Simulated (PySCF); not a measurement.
# BH2SeCl (SMILES ClB[SeH]) at BP86/def2-SVP

Aim: the vertical ionisation energy of BH2SeCl at BP86/def2-SVP, from 2 runs. Input form: a Python script.

The results are computed with PySCF 2.14.0.

### 1 The system as given

BH2SeCl has 5 atoms, charge 0, and is taken as a singlet. As SMILES, `ClB[SeH]`. Geometry: relaxed at PBE0-D4/def2-TZVP. This is one conformer, not always the lowest.

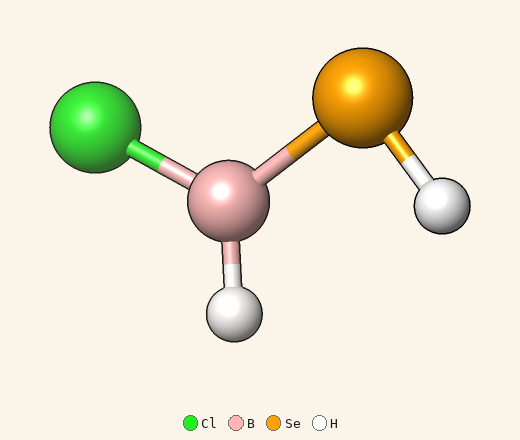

Viewed from a chosen angle; chlorine green, boron pink, selenium orange, hydrogen white.

### 2 The energy at BP86/def2-SVP

mol.xyz

```xyz
5
BClH2Se
Cl    -2.133400    -0.290000    -0.272300
B     -0.406800    -0.344500    -0.042400
Se     0.577100     1.299700    -0.015900
H      0.133400    -1.393500     0.094000
H      1.879500     0.654700     0.195200
```

run.py

```python
from pyscf import gto, dft

mol = gto.M(
    atom='mol.xyz',
    basis='def2-svp',
    max_memory=1860,
    charge=0,
    verbose=4,
)

myscf = dft.RKS(mol)
myscf.xc = 'bp86'
myscf.grids.level = 5
myscf.conv_tol = 1e-10
myscf.kernel()
if not myscf.converged:
    myscf = myscf.newton().run(myscf.mo_coeff, myscf.mo_occ)

energy = myscf.e_tot
print(f'total energy: {energy:.8f} hartree')
```

Started as:

```console
$ OMP_NUM_THREADS=1 python run.py
```

Output:

```text
PySCF version 2.14.0

[INPUT] num. atoms = 5
[INPUT] num. electrons = 58
[INPUT] charge = 0
[INPUT] spin (= nelec alpha-beta = 2S) = 0
[INPUT] symmetry False subgroup None
[INPUT] Mole.unit = angstrom
[INPUT] Symbol           X                Y                Z      unit          X                Y                Z       unit  Magmom
[INPUT]  1 Cl    -2.133400000000  -0.290000000000  -0.272300000000 AA   -4.031541714147  -0.548020576124  -0.514572423719 Bohr   0.0
[INPUT]  2 B     -0.406800000000  -0.344500000000  -0.042400000000 AA   -0.768740587473  -0.651010649913  -0.080124387682 Bohr   0.0
[INPUT]  3 Se     0.577100000000   1.299700000000  -0.015900000000 AA    1.090560946486   2.456077044097  -0.030046645381 Bohr   0.0
[INPUT]  4 H      0.133400000000  -1.393500000000   0.094000000000 AA    0.252089465017  -2.633333354581   0.177634255709 Bohr   0.0
[INPUT]  5 H      1.879500000000   0.654700000000   0.195200000000 AA    3.551740251120   1.237203693753   0.368874539515 Bohr   0.0

nuclear repulsion = 197.787959284966
number of shells = 32
number of NR pGTOs = 148
number of NR cGTOs = 74
basis = def2-svp
ecp = {}

******** <class 'pyscf.dft.rks.RKS'> ********
method = RKS
initial guess = minao
damping factor = 0
level_shift factor = 0
DIIS = <class 'pyscf.scf.diis.CDIIS'>
diis_start_cycle = 1
diis_space = 8
diis_damp = 0
SCF conv_tol = 1e-10
SCF conv_tol_grad = None
SCF max_cycles = 50
direct_scf = True
direct_scf_tol = 1e-13
XC library pyscf.dft.libxc version 7.0.0
    S. Lehtola, C. Steigemann, M. J.T. Oliveira, and M. A.L. Marques.,  SoftwareX 7, 1–5 (2018)
XC functionals = bp86
    A. D. Becke.,  Phys. Rev. A 38, 3098 (1988)
    J. P. Perdew.,  Phys. Rev. B 33, 8822 (1986)
radial grids:
    Treutler-Ahlrichs [JCP 102, 346 (1995); DOI:10.1063/1.469408] (M4) radial grids

becke partition: Becke, JCP 88, 2547 (1988); DOI:10.1063/1.454033
pruning grids: <function nwchem_prune>
grids dens level: 5
symmetrized grids: False
atomic radii adjust function: <function treutler_atomic_radii_adjust>
small_rho_cutoff = 0
Set gradient conv threshold to 1e-05
Initial guess from minao.
tot grids = 178024
init E= -2886.98324890805
  HOMO = -0.285530126462719  LUMO = -0.120214518652344  gap/eV = 4.49847
cycle= 1 E= -2887.70705551446  delta_E= -0.724  |g|= 0.235  |ddm|= 2.39
  HOMO = -0.229490415717989  LUMO = -0.0604568232629461  gap/eV = 4.59964
cycle= 2 E= -2887.70740586392  delta_E= -0.00035  |g|= 0.208  |ddm|= 0.598
  HOMO = -0.240307594287261  LUMO = -0.0800733426262639  gap/eV = 4.36020
cycle= 3 E= -2887.71721052605  delta_E= -0.0098  |g|= 0.0598  |ddm|= 0.378
  HOMO = -0.245850757436317  LUMO = -0.0790463130513523  gap/eV = 4.53898
cycle= 4 E= -2887.71857832348  delta_E= -0.00137  |g|= 0.0164  |ddm|= 0.12
  HOMO = -0.24452457353812  LUMO = -0.0799768978984288  gap/eV = 4.47757
cycle= 5 E= -2887.71866673296  delta_E= -8.84e-05  |g|= 0.00614  |ddm|= 0.0291
  HOMO = -0.244592903161655  LUMO = -0.0797471607806304  gap/eV = 4.48568
cycle= 6 E= -2887.71867717377  delta_E= -1.04e-05  |g|= 0.00141  |ddm|= 0.00861
  HOMO = -0.244734035549279  LUMO = -0.0798791911304439  gap/eV = 4.48593
cycle= 7 E= -2887.71867776566  delta_E= -5.92e-07  |g|= 0.000321  |ddm|= 0.00206
  HOMO = -0.244715553668083  LUMO = -0.0798474538411225  gap/eV = 4.48629
cycle= 8 E= -2887.7186778145  delta_E= -4.88e-08  |g|= 4.36e-05  |ddm|= 0.000475
  HOMO = -0.244716440964809  LUMO = -0.0798490113938719  gap/eV = 4.48627
cycle= 9 E= -2887.71867781407  delta_E= 4.27e-10  |g|= 1.08e-05  |ddm|= 6.45e-05
  HOMO = -0.244716600356231  LUMO = -0.0798499796846674  gap/eV = 4.48625
cycle= 10 E= -2887.71867781411  delta_E= -4.46e-11  |g|= 1.07e-06  |ddm|= 1.55e-05
  HOMO = -0.244716815887035  LUMO = -0.0798498675954593  gap/eV = 4.48626
Extra cycle  E= -2887.71867781411  delta_E= 2.27e-12  |g|= 1.45e-06  |ddm|= 4.03e-06
converged SCF energy = -2887.71867781411
total energy: -2887.71867781 hartree
```

Run time: 7.2 s. Hardware: 1 thread of Intel Xeon Platinum 8488C (Sapphire Rapids), shared host; peak memory 0.38 GiB.

### 3 The doublet cation

input.xyz

```xyz
5
BClH2Se
Cl    -2.133400    -0.290000    -0.272300
B     -0.406800    -0.344500    -0.042400
Se     0.577100     1.299700    -0.015900
H      0.133400    -1.393500     0.094000
H      1.879500     0.654700     0.195200
```

job.py

```python
from pyscf import gto, dft

molecule = gto.M(
    atom='input.xyz',
    charge=1,
    verbose=3,
    basis='def2-svp',
    spin=1,
    max_memory=1860,
)

mf = dft.UKS(molecule)
mf.xc = 'bp86'
mf.grids.level = 5
mf.conv_tol = 1e-10
mf.kernel()
if not mf.converged:
    mf = mf.newton().run(mf.mo_coeff, mf.mo_occ)

e_final = mf.e_tot
print('E(%s) = %.9f' % ('BP86', e_final))
```

Started as:

```console
$ OMP_NUM_THREADS=1 python job.py
```

Output:

```text
WARN: HOMO -0.487821860612285 >= LUMO -0.487792789193695

WARN: HOMO -0.488862058406304 >= LUMO -0.488643360092208

WARN: HOMO -0.489018720818505 >= LUMO -0.488623335004769

WARN: HOMO -0.489054167414992 >= LUMO -0.488567319432812

WARN: HOMO -0.488976121730744 >= LUMO -0.488581375269056

WARN: HOMO -0.488977637106288 >= LUMO -0.488590391128053

WARN: HOMO -0.488981233111305 >= LUMO -0.488592851275639

WARN: HOMO -0.488980553494234 >= LUMO -0.488592006643251

WARN: HOMO -0.488980762615776 >= LUMO -0.488591962629655

WARN: HOMO -0.488981056553003 >= LUMO -0.488592102920266

WARN: HOMO -0.488978108574352 >= LUMO -0.488592466583323

WARN: HOMO -0.488980652985581 >= LUMO -0.488591496312988

WARN: HOMO -0.488981834183179 >= LUMO -0.488591778428254

WARN: HOMO -0.488982565730785 >= LUMO -0.488591442357185

converged SCF energy = -2887.35094120035  <S^2> = 0.75343619  2S+1 = 2.0034332
E(BP86) = -2887.350941200
```

It took 19 s on 1 thread of Intel Xeon Platinum 8488C (Sapphire Rapids), shared host; peak memory 0.4 GiB.

### 4 What came out

Level: BP86/def2-SVP.

| quantity | value |
| --- | --- |
| singlet BH2SeCl: total energy | -2887.71868 Eh |
| singlet BH2SeCl: dipole moment | 1.12 D |
| singlet BH2SeCl: HOMO energy | -6.66 eV |
| singlet BH2SeCl: LUMO energy | -2.17 eV |
| singlet BH2SeCl: HOMO–LUMO gap | 4.49 eV |
| doublet cation: total energy | -2887.35094 Eh |
| doublet cation: HOMO energy (highest over α and β) | -13.31 eV |
| doublet cation: LUMO energy (lowest over α and β) | -13.30 eV |
| doublet cation: ⟨S²⟩ | 0.753 |
| vertical ionisation energy (to the doublet cation) | 10.007 eV |

**Reading.** The vertical ionisation energy comes to 10.01 eV (231 kcal/mol). −ε(HOMO) before ionisation, 6.66 eV, is 3.35 eV below this ionisation energy.
